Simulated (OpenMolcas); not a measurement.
# Tb²⁺ among point charges: CASSCF levels and susceptibility

Aim: the splitting of the states of Tb²⁺ in the field of 4 point charges, its lowest levels with spin-orbit coupling and its magnetic susceptibility.

Method: state-averaged CASSCF, spin-orbit coupling by RASSI with atomic mean-field integrals. Code: OpenMolcas 26.06.

### Step 1. The atom as given

| Property | Result |
| --- | --- |
| Species | Tb²⁺ (terbium, Z = 65, 63 electrons) |
| Basis | ANO-RCC-VTZP [8s7p5d3f2g1h], 104 functions |
| Scalar Hamiltonian | DKH2, point nucleus |
| Inactive shells | 1s 2s 2p 3s 3p 3d 4s 4p 4d 5s 5p |
| Active space | 9 electrons in 7 orbitals (4f) |
| Some configurations of this space | 4f⁹ |
| Orbitals | optimised for the highest spin of each parity, averaged over all roots |

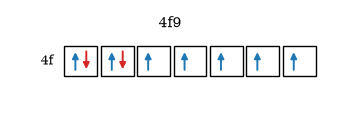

Outer shells as boxes.

The ion sits among 4 point charges of -1.5 e arranged as a tetrahedron (Td), 2.81 Å from the ion.

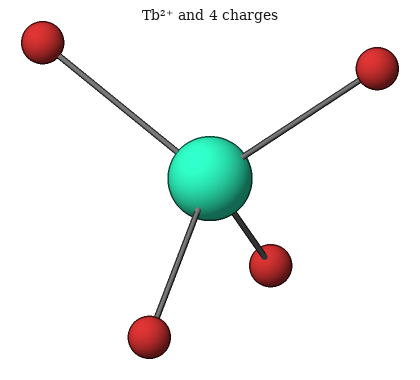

The ion and the point charges (red).

The work runs as a chain of OpenMolcas steps in one folder; each step below is one input file. Labels, J, g values, rates, χT and fits are worked out afterwards by a script from the matrices that RASSI stores.

### Step 2. GATEWAY and SEWARD: basis and integrals

Contents of a.inp:

```
&GATEWAY
Coord
1

Tb 0.0 0.0 0.0
Basis=ANO-RCC-VTZP
Group=NoSym
NoMove
AngMom=0.0 0.0 0.0
AMFI
XField
4 Angstrom 0
1.622354 1.622354 1.622354 -1.500000
1.622354 -1.622354 -1.622354 -1.500000
-1.622354 1.622354 -1.622354 -1.500000
-1.622354 -1.622354 1.622354 -1.500000
&SEWARD
```

Started as:

```sh
$ OMP_NUM_THREADS=1 MOLCAS_MEM=2252 MOLCAS_PROJECT=a pymolcas a.inp > a.log
```

Standard output:

```text
Basis set label: TB.ANO-RCC...8S7P5D3F2G1H.

      Electronic valence basis set:
      ------------------
      Associated Effective Charge  65.000000 au
      Associated Actual Charge     65.000000 au
      Nuclear Model: Point charge

      Shell  nPrim  nBasis  Cartesian Spherical Contaminant
         s      25       8        X
         p      22       7        X
         d      15       5                 X
         f      11       3                 X
         g       4       2                 X
         h       2       1                 X
                  Relativistic Douglas-Kroll-Hess integrals:
                    - DKH order of Hamiltonian: 2
                    - DKH order of Properties : 0
                  Atomic mean-field integrals
```

### Step 3. CASSCF: sextets, 21 roots

Contents of a.inp:

```
&RASSCF
FileOrb=start.orb
Symmetry=1
Spin=6
nActEl=9 0 0
Inactive=27
Ras2=7
CIRoot=21 21 1
SDav=21
CIMx=300
Iter=120 100
PrWF=0.3
OrbListing=Nothing
MaxOrb=0
>>> COPY $Project.JobIph JOB001
```

Started as:

```sh
$ OMP_NUM_THREADS=1 MOLCAS_MEM=2252 MOLCAS_PROJECT=a pymolcas a.inp > a.log
```

start.orb holds the contracted functions of the basis, ordered by shell, or the orbitals of the step before.

Standard output (excerpt; [...] marks lines left out):

```text
[...]
      Number of active orbitals                  7
[...]
      Spin quantum number                      2.5
[...]
      Active orbitals                            7
[...]
      Number of CSFs                            21
      Number of root(s) required                21
[...]
      Convergence after 19 iterations
[...]
      Natural orbitals and occupation numbers for root  1
      sym 1:   1.059156   1.000000   1.059156   1.647459   1.647459   1.293385   1.293385
      Natural orbitals and occupation numbers for root  2
      sym 1:   1.050407   1.050407   1.307424   1.642169   1.000000   1.307424   1.642169
      Natural orbitals and occupation numbers for root  3
      sym 1:   1.302047   1.053480   1.644473   1.000000   1.302047   1.053480   1.644473
::    RASSCF root number  1 Total energy: -11700.29752447
::    RASSCF root number  2 Total energy: -11700.29752447
::    RASSCF root number  3 Total energy: -11700.29752447
[...]
::    RASSCF root number 18 Total energy: -11700.26603644
::    RASSCF root number 19 Total energy: -11700.15223928
::    RASSCF root number 20 Total energy: -11700.15223928
::    RASSCF root number 21 Total energy: -11700.15223928
```

### Step 4. CASSCF: quartets, 162 roots

Contents of a.inp:

```
&RASSCF
FileOrb=start.orb
Symmetry=1
Spin=4
nActEl=9 0 0
Inactive=27
Ras2=7
CIRoot=162 162 1
SDav=224
CIMx=300
Iter=120 100
PrWF=0.3
OrbListing=Nothing
MaxOrb=0
CIOnly
>>> COPY $Project.JobIph JOB002
```

Started as:

```sh
$ OMP_NUM_THREADS=1 MOLCAS_MEM=2252 MOLCAS_PROJECT=a pymolcas a.inp > a.log
```

Standard output (excerpt; [...] marks lines left out):

```text
[...]
      Number of active orbitals                  7
[...]
      Spin quantum number                      1.5
[...]
      Active orbitals                            7
[...]
      Number of CSFs                           224
      Number of root(s) required               162
[...]
      Natural orbitals and occupation numbers for root  1
      sym 1:   1.257352   1.043495   1.394817   1.394817   1.257352   1.257352   1.394817
      Natural orbitals and occupation numbers for root  2
      sym 1:   1.126211   1.092389   1.419254   1.392000   1.279780   1.303591   1.386774
      Natural orbitals and occupation numbers for root  3
      sym 1:   1.302752   1.096516   1.285941   1.416915   1.388981   1.124057   1.384838
::    RASSCF root number  1 Total energy: -11700.19477982
::    RASSCF root number  2 Total energy: -11700.19473789
::    RASSCF root number  3 Total energy: -11700.19473789
[...]
::    RASSCF root number 27 Total energy: -11700.19301538
::    RASSCF root number 28 Total energy: -11700.19288714
::    RASSCF root number 29 Total energy: -11700.19286891
::    RASSCF root number 30 Total energy: -11700.19286891
```

CIOnly: the orbitals of an earlier block are kept, and only the CI is solved.

### Step 5. Reference wave functions, doublets, 162 roots

Contents of a.inp:

```
&RASSCF
FileOrb=start.orb
Symmetry=1
Spin=2
nActEl=9 0 0
Inactive=27
Ras2=7
CIRoot=162 162 1
SDav=490
CIMx=300
Iter=120 100
PrWF=0.3
OrbListing=Nothing
MaxOrb=0
CIOnly
>>> COPY $Project.JobIph JOB003
```

Standard output (excerpt; [...] marks lines left out):

```text
[...]
      Number of active orbitals                  7
[...]
      Spin quantum number                      0.5
[...]
      Active orbitals                            7
[...]
      Number of CSFs                           490
      Number of root(s) required               162
[...]
      Natural orbitals and occupation numbers for root  1
      sym 1:   1.360532   1.039219   1.173040   1.519570   1.404356   1.240928   1.262354
      Natural orbitals and occupation numbers for root  2
      sym 1:   1.523169   1.038417   1.168310   1.405031   1.249403   1.314260   1.301411
      Natural orbitals and occupation numbers for root  3
      sym 1:   1.205096   1.046016   1.510356   1.373082   1.212685   1.343402   1.309362
::    RASSCF root number  1 Total energy: -11700.14326906
::    RASSCF root number  2 Total energy: -11700.14326906
::    RASSCF root number  3 Total energy: -11700.14326906
[...]
::    RASSCF root number 27 Total energy: -11700.13596763
::    RASSCF root number 28 Total energy: -11700.13596763
::    RASSCF root number 29 Total energy: -11700.13596763
::    RASSCF root number 30 Total energy: -11700.13593864
```

CIOnly: the orbitals of an earlier block are kept, and only the CI is solved.

### Step 6. State interaction with spin-orbit coupling

Contents of a.inp:

```
&RASSI
NrOfJobIphs=3 21 108 36
1 2 3 4 5 6 7 8 9 10 11 12 13 14 15 16 17 18 19 20 21
1 2 3 4 5 6 7 8 9 10 11 12 13 14 15 16 17 18 19 20 21 22 23 24 25 26 27
28 29 30 31 32 33 34 35 36 37 38 39 40 41 42 43 44 45 46 47 48 49 50 51
52 53 54 55 56 57 58 59 60 61 62 63 64 65 66 67 68 69 70 71 72 73 74 75
76 77 78 79 80 81 82 83 84 85 86 87 88 89 90 91 92 93 94 95 96 97 98 99
100 101 102 103 104 105 106 107 108
1 2 3 4 5 6 7 8 9 10 11 12 13 14 15 16 17 18 19 20 21 22 23 24 25 26 27
28 29 30 31 32 33 34 35 36
IphNames
JOB001
JOB002
JOB003
EJob
SpinOrbit
DIPRint=1.0
SOCoupling=1000.0
Subsets=2
Property=9
'ANGMOM' 1 'ANGMOM' 2 'ANGMOM' 3 'MLTPL  1' 1 'MLTPL  1' 2 'MLTPL  1' 3
'AMFI' 1 'AMFI' 2 'AMFI' 3
SOProperty=3
'ANGMOM' 1 'ANGMOM' 2 'ANGMOM' 3
```

Started as:

```sh
$ OMP_NUM_THREADS=1 MOLCAS_MEM=2252 MOLCAS_PROJECT=a pymolcas a.inp > a.log
```

Standard output (excerpt; [...] marks lines left out):

```text
SPIN-FREE ENERGIES:
  (Shifted by EMIN (a.u.) =     -11700.2975244667)
 SF State       Relative EMIN(au)   Rel lowest level(eV)    D:o, cm**(-1)      L_eff
     1             0.0000000000        0.0000000000              0.0000         5.0
     2             0.0000000000        0.0000000000              0.0000         5.0
     3             0.0000000000        0.0000000000              0.0000         5.0
     4             0.0000933968        0.0025414563             20.4982         5.0
     5             0.0000933968        0.0025414563             20.4982         5.0
     6             0.0003517939        0.0095728000             77.2098         5.0
     7             0.0003517939        0.0095728000             77.2098         5.0
     8             0.0003517939        0.0095728000             77.2098         5.0
     9             0.0005848024        0.0159132828            128.3493         5.0
    10             0.0005848024        0.0159132828            128.3493         5.0
[...]
Eigenvalues of complex Hamiltonian:
   -----------------------------------
  (Shifted by EMIN (a.u.) =     -11700.2975244667)
 SO State       Relative EMIN(au)   Rel lowest level(eV)    D:o, cm**(-1)     J-value
     1            -0.0235961746        0.0000000001              0.0000         6.0
     2            -0.0235961746        0.0000000000              0.0000         6.0
     3            -0.0235961746        0.0000000000              0.0000         6.1
     4            -0.0235961746        0.0000000001              0.0000         6.0
     5            -0.0235131394        0.0022595050             18.2241         6.1
     6            -0.0235131394        0.0022595050             18.2241         6.2
     7            -0.0235131394        0.0022595050             18.2241         6.0
     8            -0.0235131394        0.0022595050             18.2241         5.9
     9            -0.0233894180        0.0056261354             45.3778         6.0
    10            -0.0233894180        0.0056261354             45.3778         6.0
    11            -0.0232112477        0.0104743957             84.4817         6.7
[...]
```

These steps: 100 s of run time, 1 thread of Arm Neoverse V1, shared host.

States without spin-orbit coupling:

| state | degeneracy | E (cm-1) | free-ion L (%) |
| --- | --- | --- | --- |
| 6T2 | 3 | 0 | H (100) |
| 6E | 2 | 20 | H (100) |
| 6T1 | 3 | 77 | H (100) |
| 6T2 | 3 | 128 | H (100) |
| 6A1 | 1 | 6830 | F (100) |
| 6T1 | 3 | 6867 | F (100) |
| 6T2 | 3 | 6911 | F (100) |
| 4A2 | 1 | 22550 | I (100) |
| 4T2 | 3 | 22559 | I (99) |
| 4T1 | 3 | 22571 | I (99) |
| 4A1 | 1 | 22605 | I (96) |
| 4T1 | 3 | 22632 | I (100) |
| 4E | 2 | 22639 | I (100) |
| 4A1 | 1 | 22782 | F (96) |
| 4T1 | 3 | 22849 | F (98) |
| 4T2 | 3 | 22894 | F (99) |
| 4A1 | 1 | 22925 | M (100) |
| 4T1 | 3 | 22931 | M (100) |
| 4T2 | 3 | 22937 | M (100) |
| 4A2 | 1 | 22965 | M (100) |
| 4T2 | 3 | 22969 | M (100) |
| 4E | 2 | 22971 | M (100) |
| 4T2 | 3 | 23045 | M (100) |
| 4T1 | 3 | 23046 | M (100) |

With spin-orbit coupling:

```csv
E (cm-1),Degeneracy,Label,2S+1,J,abs mJ (%),g
0.0,4,Γ8,6,7.50,11/2 (41),
18.2,4,Γ8,6,7.50,7/2 (38),
45.4,2,Γ6,6,7.50,13/2 (40),7.52 7.52 7.52
84.5,4,Γ8,6,7.50,3/2 (32),
91.4,2,Γ7,6,7.50,1/2 (52),6.64 6.64 6.64
2918,2,Γ7,6,6.50,9/2 (69),6.41 6.41 6.41
2922,4,Γ8,6,6.50,7/2 (34),
2925,2,Γ6,6,6.50,11/2 (44),4.42 4.42 4.42
2950,4,Γ8,6,6.50,1/2 (41),
2950,2,Γ6,6,6.50,3/2 (43),5.26 5.26 5.26
5056,4,Γ8,6,5.50,1/2 (32),
5065,4,Γ8,6,5.50,5/2 (37),
5066,2,Γ7,6,5.50,7/2 (73),4.43 4.43 4.43
5068,2,Γ6,6,5.50,3/2 (46),4.40 4.40 4.40
6691,2,Γ7,6,4.50,1/2 (58),3.88 3.88 3.88
6707,4,Γ8,6,4.50,3/2 (48),
6715,4,Γ8,6,4.50,5/2 (48),
7986,2,Γ7,6,3.50,1/2 (58),1.89 1.89 1.89
8004,4,Γ8,6,3.50,3/2 (37),
8005,2,Γ6,6,3.50,5/2 (75),2.62 2.62 2.62
8817,2,Γ7,6,5.50,7/2 (73),5.32 5.32 5.32
8823,4,Γ8,6,5.50,9/2 (40),
8848,2,Γ6,6,5.50,3/2 (46),5.32 5.32 5.32
8855,4,Γ8,6,5.50,1/2 (43),
```

The table of states holds 24 of 65 computed; the rest, higher up, is left out. Principal g values are given for doublets only; a zero marks a field direction without first-order Zeeman splitting.

Powder χT (cm³ K/mol): 10.23 at 2 K, 11.18 at 5 K, 12.28 at 10 K, 13.16 at 20 K, 13.78 at 50 K, 13.98 at 100 K, 14.04 at 150 K, 14.06 at 200 K, 14.07 at 250 K, 14.08 at 300 K.

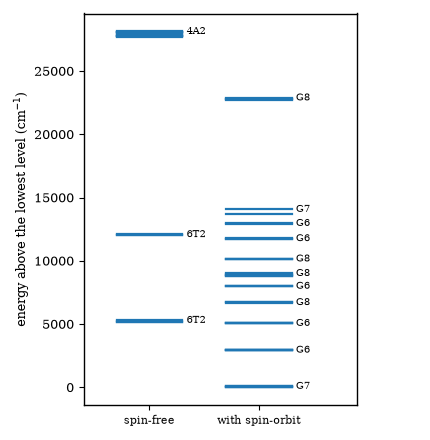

The states in the field without (left) and with (right) spin-orbit coupling.

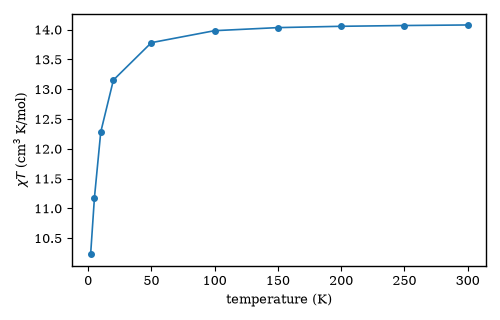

χT against temperature.

Stevens parameters of the J = 15/2 multiplet, 91 cm⁻¹ wide (cm⁻¹): B40 = 2.697e-03, B44 = 1.349e-02, B60 = -1.605e-06, B64 = 3.371e-05.

### Step 7. What came out

| quantity | value |
| --- | --- |
| method | CASSCF |
| spin-free ground state | 6T2, 3-fold in its orbital part |
| first state of the same spin within the active space | 6E at 20.5 cm⁻¹ |
| lowest level | 4-fold Γ8 |
| next level | 18.2 cm⁻¹ |
| χT at 300 K | 14.08 cm³ K/mol |
| effective moment at 300 K | 10.61 μB |

**Reading.** The spin-free ground state (6T2) comes to 100 % from free-ion H terms and keeps the highest spin of the shell. The quartets, doublets rest on orbitals optimised for another spin in at least one step, which raises them against the optimised states. Not all states of the active space went into the spin-orbit step. High states of lower spin are left out of the spin-orbit mixing, and CASSCF puts spin-flip levels too high. This is an electrostatic model: the charges have no orbitals.
